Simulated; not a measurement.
**SiH2F (doublet): one geometry, many settings**

What do other methods and options give for SiH2F (doublet) at this geometry, and how long do they take?

The runs use an electronic-structure code, Gaussian basis; the settings change from run to run.

36 further runs of the same task are left out: 13 for a known fault of the program, 8 that didn't finish, 15 set aside as unsound or not needed. Runs told in other sessions of the task aren't counted.

## 1. The system

The geometry is a PBE0/def2-TZVP stationary point (not a proven minimum).

4 atoms, charge 0, spin multiplicity 2.

Atoms are counted from 1 here; the program's logs count them from 0.

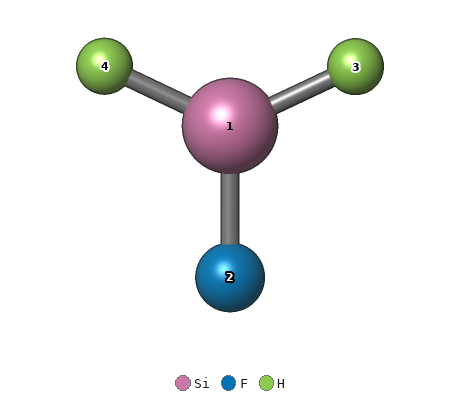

The structure; silicon pink, fluorine blue, hydrogen green; atoms are numbered from 1 in the order of the file.

## 2. HF (UHF)/cc-pVDZ

in.yaml reads:

```yaml
crystal:
  periodic: [false, false, false]
  atoms:
    - {symbol: Si, position_ang: [0.000000, 0.000000, 0.593067]}
    - {symbol: F, position_ang: [0.000000, 0.000000, -1.006354]}
    - {symbol: H, position_ang: [0.000000, 1.321394, 1.221565]}
    - {symbol: H, position_ang: [0.000000, -1.321394, 1.221565]}
basis:
  gaussian: {orbitals: cc-pVDZ}
magnetization: {spin_polarized: true, initial_magnetization: 1}
hamiltonian: {xc: hf}
scf: {lower_state_search: off}
output: {forces: true, orbitals: {seedname: orbitals}}
```

Command:

```bash
dft run in.yaml --threads 1 --pin off --events-out ev --progress --plain --max-ram 2393MiB
```

Standard output:

```text
Functional definition: HF
  name "HF"
  cite "Fock, Z. Phys. 61, 126 (1930) doi:10.1007/BF01340294"
  parent pbe
  exchange = exact_x
  correlation = 0
these checks for a lower state are left out or cut short: stability, starts, cluster_reference, orbital_swaps, neighbouring_geometries, increment
398 factors; integrals over basis functions are off by at most 1.1e-3 eV
mean field evaluation 1: about -10597.7592 eV, gradient 1.6e1 eV
mean field evaluation 2: about -10597.7942 eV, gradient 1.6e1 eV
mean field evaluation 4: about -10599.0435 eV, gradient 1.5e0 eV
mean field evaluation 8: about -10599.0782 eV, gradient 2.8e-1 eV
mean field evaluation 16: about -10599.0800 eV, gradient 1.8e-6 eV
mean field -10599.07995602 eV, -389.5090040695 hartree, gradient 1.8e-6 eV, S^2 0.770701; 0 other end points of the search recorded, 0 dependent functions left out
the calculation of the forces begins
reference -10599.07995602 eV, -389.5090040695 hartree; 13, 12 occupied and 29, 30 virtual orbitals, 398 factors
Total energy: -10599.07995602 eV, -389.5090040695 hartree
Atom 0 at     0.000000     0.000000     0.593067 Å, force     0.000000    -0.000000     1.533450 eV/Å
Atom 1 at     0.000000     0.000000    -1.006354 Å, force    -0.000000     0.000000    -1.438602 eV/Å
Atom 2 at     0.000000     1.321394     1.221565 Å, force     0.000000    -0.064746    -0.047424 eV/Å
Atom 3 at     0.000000    -1.321394     1.221565 Å, force     0.000000     0.064746    -0.047424 eV/Å
Dipole moment:    -0.000000     0.000000     0.359817 e Å
Checks for a lower state left out: stability, starts, cluster_reference, orbital_swaps, neighbouring_geometries, increment
```

Run time: 0.55 s. Hardware: 1 thread of Arm Neoverse N1, shared host.

From the report: ⟨S²⟩ of the determinant 0.771 (pure doublet: 0.75).

## 3. CASCI(3,4)/6-31G

in.yaml reads:

```yaml
crystal:
  periodic: [false, false, false]
  atoms:
    - {symbol: Si, position_ang: [0.000000, 0.000000, 0.593067]}
    - {symbol: F, position_ang: [0.000000, 0.000000, -1.006354]}
    - {symbol: H, position_ang: [0.000000, 1.321394, 1.221565]}
    - {symbol: H, position_ang: [0.000000, -1.321394, 1.221565]}
basis:
  gaussian: {orbitals: 6-31G}
magnetization: {spin_polarized: false, initial_magnetization: 1}
correlation: {active_space: {window: {electrons: 3, orbitals: 4}, fixed_orbitals: true, states: [{multiplicity: 2, weights: [1, 0.5, 1, 0.5]}]}}
```

Same command.

Standard output:

```text
Functional definition: HF
  name "HF"
  cite "Fock, Z. Phys. 61, 126 (1930) doi:10.1007/BF01340294"
  parent pbe
  exchange = exact_x
  correlation = 0
515 factors; integrals over basis functions are off by at most 4.2e-8 eV
mean field evaluation 1: about -10595.3832 eV, gradient 2.3e1 eV
mean field evaluation 2: about -10595.3864 eV, gradient 2.3e1 eV
mean field evaluation 4: about -10596.5850 eV, gradient 1.3e0 eV
mean field evaluation 8: about -10596.5949 eV, gradient 2.3e-3 eV
mean field -10596.59493803 eV, -389.4176813424 hartree, gradient 2.6e-6 eV, S^2 0.750000; 0 other end points of the search recorded, 0 dependent functions left out
reference -10596.59493803 eV, -389.4176813424 hartree; 13, 12 occupied and 13, 14 virtual orbitals, 515 factors
state -10596.69980367 eV, -389.4215350836 hartree
state -10592.61402835 eV, -389.2713856102 hartree
state -10591.86687072 eV, -389.2439280738 hartree
state -10588.72481910 eV, -389.1284598066 hartree
Total energy: -10593.07869937 eV, -389.2884619553 hartree
```

Wall time 0.36 s (1 thread of Arm Neoverse N1, shared host).

From the report: 6 determinants; active occupations (of the averaged states) 1.83, 0.66, 0.34, 0.18.

## 4. HF (ROHF)/6-31G

Changes to in.yaml since step 3:

```diff
@@ -10,2 +10,3 @@
 magnetization: {spin_polarized: false, initial_magnetization: 1}
-correlation: {active_space: {window: {electrons: 3, orbitals: 4}, fixed_orbitals: true, states: [{multiplicity: 2, weights: [1, 0.5, 1, 0.5]}]}}
+hamiltonian: {xc: hf}
+output: {orbitals: {seedname: orbitals}}
```

Launched as before.

Standard output:

```text
Functional definition: HF
  name "HF"
  cite "Fock, Z. Phys. 61, 126 (1930) doi:10.1007/BF01340294"
  parent pbe
  exchange = exact_x
  correlation = 0
279 factors; integrals over basis functions are off by at most 1.9e-4 eV
mean field evaluation 1: about -10595.3834 eV, gradient 2.3e1 eV
mean field evaluation 2: about -10595.3862 eV, gradient 2.3e1 eV
mean field evaluation 4: about -10596.5848 eV, gradient 1.3e0 eV
mean field evaluation 8: about -10596.5947 eV, gradient 2.3e-3 eV
mean field -10596.59467734 eV, -389.4176717625 hartree, gradient 3.8e-5 eV, S^2 0.750000; 0 other end points of the search recorded, 0 dependent functions left out
reference -10596.59467734 eV, -389.4176717625 hartree; 13, 12 occupied and 13, 14 virtual orbitals, 279 factors
Total energy: -10596.59467734 eV, -389.4176717625 hartree
```

Run time: 0.25 s. Hardware: 1 thread of Arm Neoverse N1, shared host.

## 5. BCCD on ROHF/cc-pVDZ

Changes to in.yaml since step 4:

```diff
@@ -8,5 +8,5 @@
 basis:
-  gaussian: {orbitals: 6-31G}
+  gaussian: {orbitals: cc-pVDZ, point_charges: [{charge: 1.00, position_ang: [2.560, -0.653, 0.770]}]}
 magnetization: {spin_polarized: false, initial_magnetization: 1}
-hamiltonian: {xc: hf}
-output: {orbitals: {seedname: orbitals}}
+correlation: {method: bccd, electrons: outside_noble_gas}
+scf: {lower_state_search: full}
```

Same command.

Standard output (excerpt; [...] marks lines left out):

```text
Functional definition: HF
  name "HF"
  cite "Fock, Z. Phys. 61, 126 (1930) doi:10.1007/BF01340294"
  parent pbe
[...]
398 factors; integrals over basis functions are off by at most 1.1e-3 eV
[...]
mean field -10599.70819138 eV, -389.5320912930 hartree, gradient 3.4e-6 eV, S^2 0.750000; 5 other end points of the search recorded, 0 dependent functions left out
6 core orbitals not correlated: weight in the atoms' cores, before any rotation towards them, 1.000 or more for the frozen orbitals, at most 0.000 for the correlated occupied ones
reference -10599.70819138 eV, -389.5320912930 hartree; 7, 6 occupied and 29, 30 virtual orbitals, 398 factors
second order -7.55205831 eV of doubles, -0.03265931 eV of singles
cycle   1  -7.83637022 eV  change   -2.5e-1 eV  update   7.8e-2
[...]
cycle  11  -8.11981881 eV  change   -1.0e-5 eV  update   1.4e-5
Total energy: -10607.82801019 eV, -389.8304891306 hartree
```

It took 2.5 s on 1 thread of Arm Neoverse N1, shared host.

From the report: correlation -8.1198 eV; largest double amplitude 0.04.

## 6. CCSD(T) on ROHF/cc-pVDZ

in.yaml reads:

```yaml
crystal:
  periodic: [false, false, false]
  atoms:
    - {symbol: Si, position_ang: [0.000000, 0.000000, 0.593067]}
    - {symbol: F, position_ang: [0.000000, 0.000000, -1.006354]}
    - {symbol: H, position_ang: [0.000000, 1.321394, 1.221565]}
    - {symbol: H, position_ang: [0.000000, -1.321394, 1.221565]}
basis:
  gaussian: {orbitals: cc-pVDZ, fitting: {mean_field: def2-universal-jkfit}}
magnetization: {spin_polarized: false, initial_magnetization: 1}
correlation: {method: ccsd_t, electrons: outside_noble_gas}
scf: {lower_state_search: light}
output: {forces: true}
```

Launched as before.

Standard output (excerpt; [...] marks lines left out):

```text
Functional definition: HF
  name "HF"
  cite "Fock, Z. Phys. 61, 126 (1930) doi:10.1007/BF01340294"
  parent pbe
[...]
241 factors; integrals over basis functions are off by at most 3.4e-1 eV
[...]
mean field -10598.96168127 eV, -389.5046575524 hartree, gradient 1.3e-6 eV, S^2 0.750000; 1 other end points of the search recorded, 0 dependent functions left out
determinant -10598.96168127 eV, -389.5046575524 hartree, with singles and doubles -10607.15587603 eV, -389.8057886556 hartree
determinant -10595.75182271 eV, -389.3866974261 hartree, with singles and doubles -10604.19608147 eV, -389.6970182118 hartree
6 core orbitals not correlated: weight in the atoms' cores, before any rotation towards them, 1.000 or more for the frozen orbitals, at most 0.000 for the correlated occupied ones
reference -10598.96168127 eV, -389.5046575524 hartree; 7, 6 occupied and 29, 30 virtual orbitals, 241 factors
second order -7.55842768 eV of doubles, -0.05796244 eV of singles
cycle   1  -8.19430657 eV  change   -1.1e-4 eV  update   4.0e-4
[...]
cycle   7  -8.19431003 eV  change    9.5e-9 eV  update   4.1e-7
perturbative correction -0.14227884 eV, -0.0052286509 hartree
[...]
Total energy: -10607.29827014 eV, -389.8110215427 hartree
Atom 0 at     0.000000     0.000000     0.593067 Å, force     0.000000     0.000000     2.025330 eV/Å
Atom 1 at     0.000000     0.000000    -1.006354 Å, force    -0.000000    -0.000000    -2.171049 eV/Å
Atom 2 at     0.000000     1.321394     1.221565 Å, force    -0.000000     0.120481     0.072859 eV/Å
Atom 3 at     0.000000    -1.321394     1.221565 Å, force    -0.000000    -0.120481     0.072859 eV/Å
Dipole moment:    -0.000000    -0.000000     0.290363 e Å
```

Run time: 5 s. Hardware: 1 thread of Arm Neoverse N1, shared host.

From the report: correlation -8.3366 eV; T1 0.018; largest double amplitude 0.05.

## 7. BCCD on ROHF/def2-mTZVP

Changes to in.yaml since step 6:

```diff
@@ -8,6 +8,6 @@
 basis:
-  gaussian: {orbitals: cc-pVDZ, fitting: {mean_field: def2-universal-jkfit}}
+  gaussian: {orbitals: def2-mTZVP}
 magnetization: {spin_polarized: false, initial_magnetization: 1}
-correlation: {method: ccsd_t, electrons: outside_noble_gas}
-scf: {lower_state_search: light}
+correlation: {method: bccd, electrons: outside_noble_gas}
+scf: {omitted_lower_state_checks: [cluster_reference]}
 output: {forces: true}
```

The command is unchanged.

Standard output (excerpt; [...] marks lines left out):

```text
Functional definition: HF
  name "HF"
  cite "Fock, Z. Phys. 61, 126 (1930) doi:10.1007/BF01340294"
  parent pbe
[...]
402 factors; integrals over basis functions are off by at most 1.2e-3 eV
[...]
mean field -10600.29450035 eV, -389.5536377502 hartree, gradient 2.6e-6 eV, S^2 0.750000; 0 other end points of the search recorded, 0 dependent functions left out
6 core orbitals not correlated: weight in the atoms' cores, before any rotation towards them, 1.000 or more for the frozen orbitals, at most 0.000 for the correlated occupied ones
reference -10600.29450035 eV, -389.5536377502 hartree; 7, 6 occupied and 34, 35 virtual orbitals, 402 factors
second order -7.34352359 eV of doubles, -0.05354018 eV of singles
cycle   1  -7.50978442 eV  change   -1.1e-1 eV  update   7.6e-2
[...]
cycle  12  -7.79550677 eV  change   -2.0e-7 eV  update   5.6e-7
[...]
Total energy: -10608.09000712 eV, -389.8401173402 hartree
Atom 0 at     0.000000     0.000000     0.593067 Å, force     0.000000     0.000000     0.360909 eV/Å
Atom 1 at     0.000000     0.000000    -1.006354 Å, force    -0.000000    -0.000000    -0.415218 eV/Å
Atom 2 at     0.000000     1.321394     1.221565 Å, force     0.000000     0.035435     0.027155 eV/Å
Atom 3 at     0.000000    -1.321394     1.221565 Å, force     0.000000    -0.035435     0.027155 eV/Å
Dipole moment:     0.000000     0.000000     0.358819 e Å
Checks for a lower state left out: cluster_reference
```

Run time: 6 s. Hardware: 1 thread of Arm Neoverse N1, shared host.

From the report: correlation -7.7955 eV; largest double amplitude 0.04.

## 8. CISD/def2-mTZVP

Changes to in.yaml since step 7:

```diff
@@ -10,4 +10,2 @@
 magnetization: {spin_polarized: false, initial_magnetization: 1}
-correlation: {method: bccd, electrons: outside_noble_gas}
-scf: {omitted_lower_state_checks: [cluster_reference]}
-output: {forces: true}
+correlation: {active_space: {ras: {orbitals: [6, 1, 34], electrons: 13, max_holes: 2, max_particles: 2}, fixed_orbitals: true}}
```

The command is unchanged.

Standard output:

```text
Functional definition: HF
  name "HF"
  cite "Fock, Z. Phys. 61, 126 (1930) doi:10.1007/BF01340294"
  parent pbe
  exchange = exact_x
  correlation = 0
402 factors; integrals over basis functions are off by at most 1.2e-3 eV
mean field evaluation 1: about -10598.9581 eV, gradient 2.6e1 eV
mean field evaluation 2: about -10598.9595 eV, gradient 2.6e1 eV
mean field evaluation 4: about -10600.2835 eV, gradient 1.7e0 eV
mean field evaluation 8: about -10600.2945 eV, gradient 2.1e-4 eV
mean field -10600.29450035 eV, -389.5536377502 hartree, gradient 2.6e-6 eV, S^2 0.750000; 0 other end points of the search recorded, 0 dependent functions left out
reference -10600.29450035 eV, -389.5536377502 hartree; 13, 12 occupied and 34, 35 virtual orbitals, 402 factors
state -10607.58310066 eV, -389.8214888711 hartree
Total energy: -10607.58310066 eV, -389.8214888711 hartree
```

It took 6.5 s on 1 thread of Arm Neoverse N1, shared host.

From the report: 29,566 determinants.

## 9. CASSCF(13,8)/6-31G*

Changes to in.yaml since step 8:

```diff
@@ -8,4 +8,6 @@
 basis:
-  gaussian: {orbitals: def2-mTZVP}
+  gaussian: {orbitals: "6-31G*"}
 magnetization: {spin_polarized: false, initial_magnetization: 1}
-correlation: {active_space: {ras: {orbitals: [6, 1, 34], electrons: 13, max_holes: 2, max_particles: 2}, fixed_orbitals: true}}
+correlation: {active_space: {window: {electrons: 13, orbitals: 8}}}
+scf: {lower_state_search: light}
+output: {forces: true}
```

Launched as before.

Standard output (excerpt; [...] marks lines left out):

```text
Functional definition: HF
  name "HF"
  cite "Fock, Z. Phys. 61, 126 (1930) doi:10.1007/BF01340294"
  parent pbe
[...]
356 factors; integrals over basis functions are off by at most 1.1e-3 eV
[...]
mean field -10598.52988859 eV, -389.4887894642 hartree, gradient 2.6e-6 eV, S^2 0.750000; 0 other end points of the search recorded, 0 dependent functions left out
reference -10598.52988859 eV, -389.4887894642 hartree; 13, 12 occupied and 25, 26 virtual orbitals, 356 factors
state -10599.10071572 eV, -389.5097669743 hartree
the orbitals are reached from a further start. From the first start the search ends at -10599.02784235 eV, -389.5070889271 hartree
[...]
Total energy: -10599.10071572 eV, -389.5097669743 hartree
Atom 0 at     0.000000     0.000000     0.593067 Å, force    -0.000000    -0.000000     0.768031 eV/Å
Atom 1 at     0.000000     0.000000    -1.006354 Å, force     0.000000     0.000000    -0.680558 eV/Å
Atom 2 at     0.000000     1.321394     1.221565 Å, force     0.000000    -0.272867    -0.043736 eV/Å
Atom 3 at     0.000000    -1.321394     1.221565 Å, force     0.000000     0.272867    -0.043736 eV/Å
Dipole moment:     0.000000     0.000000     0.326982 e Å
```

Run time: 2.8 s. Hardware: 1 thread of Arm Neoverse N1, shared host.

From the report: 224 determinants; active occupations 2.00, 2.00, 2.00, 2.00, 2.00, 1.98, 1.00, 0.02.

## 10. CCSD(T) on UHF/cc-pVDZ

in.yaml reads:

```yaml
crystal:
  periodic: [false, false, false]
  atoms:
    - {symbol: Si, position_ang: [0.000000, 0.000000, 0.593067]}
    - {symbol: F, position_ang: [0.000000, 0.000000, -1.006354]}
    - {symbol: H, position_ang: [0.000000, 1.321394, 1.221565]}
    - {symbol: H, position_ang: [0.000000, -1.321394, 1.221565]}
basis:
  gaussian: {orbitals: cc-pVDZ}
magnetization: {spin_polarized: true, initial_magnetization: 1}
correlation: {method: ccsd_t, electrons: outside_noble_gas}
accuracy: high
output: {forces: true}
```

Launched as before.

Standard output (excerpt; [...] marks lines left out):

```text
Functional definition: HF
  name "HF"
  cite "Fock, Z. Phys. 61, 126 (1930) doi:10.1007/BF01340294"
  parent pbe
[...]
859 factors; integrals over basis functions are off by at most 3.0e-9 eV
[...]
mean field -10599.08007863 eV, -389.5090085753 hartree, gradient 1.6e-8 eV, S^2 0.770701; 1 other end points of the search recorded, 0 dependent functions left out
determinant -10599.08007863 eV, -389.5090085753 hartree, with singles and doubles -10607.15971447 eV, -389.8059297158 hartree
determinant -10595.83848219 eV, -389.3898821033 hartree, with singles and doubles -10604.20529547 eV, -389.6973568202 hartree
6 core orbitals not correlated: weight in the atoms' cores, before any rotation towards them, 1.000 or more for the frozen orbitals, at most 0.000 for the correlated occupied ones
reference -10599.08007863 eV, -389.5090085753 hartree; 7, 6 occupied and 29, 30 virtual orbitals, 859 factors
second order -7.49896887 eV of doubles, -0.00000000 eV of singles
cycle   1  -8.07999300 eV  change   -3.6e-4 eV  update   4.5e-4
[...]
cycle  15  -8.08001346 eV  change  -6.8e-10 eV  update  9.0e-10
perturbative correction -0.13995863 eV, -0.0051433848 hartree
[...]
Total energy: -10607.30005073 eV, -389.8110869781 hartree
Atom 0 at     0.000000     0.000000     0.593067 Å, force    -0.000000     0.000000     2.025732 eV/Å
Atom 1 at     0.000000     0.000000    -1.006354 Å, force     0.000000     0.000000    -2.170515 eV/Å
Atom 2 at     0.000000     1.321394     1.221565 Å, force     0.000000     0.118783     0.072391 eV/Å
Atom 3 at     0.000000    -1.321394     1.221565 Å, force     0.000000    -0.118783     0.072391 eV/Å
Dipole moment:     0.000000    -0.000000     0.290349 e Å
```

Wall time 14 s (1 thread of Arm Neoverse N1, shared host).

From the report: ⟨S²⟩ of the determinant 0.771 (pure doublet: 0.75); correlation -8.2200 eV; T1 0.015; largest double amplitude 0.05.

## 11. The runs in one table

Where basis and cores are those of an earlier UCCSDT(Q)/cc-pVDZ run (-10607.3317 eV), and the records show the same count of frozen orbitals and kind of state, the miss against it is given; a blank cell means that this couldn't be shown.

| level | correlated | functions | energy (eV) | from UCCSDT(Q) (meV) | time |
| --- | --- | --- | --- | --- | --- |
| HF (UHF)/cc-pVDZ |  | 42 | -10599.0800 | 8251.7 | 0.55 s |
| CASCI(3,4)/6-31G (mean of several states) |  | 26 | -10593.0787 |  | 0.36 s |
| HF (ROHF)/6-31G |  | 26 | -10596.5947 |  | 0.25 s |
| BCCD on ROHF/cc-pVDZ (beside a point charge) | outside noble gas | 42 | -10607.8280 |  | 2.5 s |
| CCSD(T) on ROHF/cc-pVDZ | outside noble gas | 42 | -10607.2983 | 33.4 | 5 s |
| BCCD on ROHF/def2-mTZVP | outside noble gas | 47 | -10608.0900 |  | 6 s |
| CISD/def2-mTZVP | outside noble gas | 47 | -10607.5831 |  | 6.5 s |
| CASSCF(13,8)/6-31G* |  | 38 | -10599.1007 |  | 2.8 s |
| CCSD(T) on UHF/cc-pVDZ | outside noble gas | 42 | -10607.3001 | 31.6 | 14 s |

## 12. What came out

| quantity | value |
| --- | --- |
| runs | 9 |
| quickest | HF (ROHF)/6-31G, 0.25 s |
| slowest | CCSD(T) on UHF/cc-pVDZ, 14 s |

In words: Total energies in different bases, with other cores or another treatment of relativity can't be set against each other. CCSD(T) on UHF/cc-pVDZ took 54 times as long as HF (ROHF)/6-31G; the jobs differ in more than the method. Among the correlated runs with a miss given, it spans +32 to +33 meV. Hartree-Fock, CASSCF and CASCI lack dynamic correlation by design.
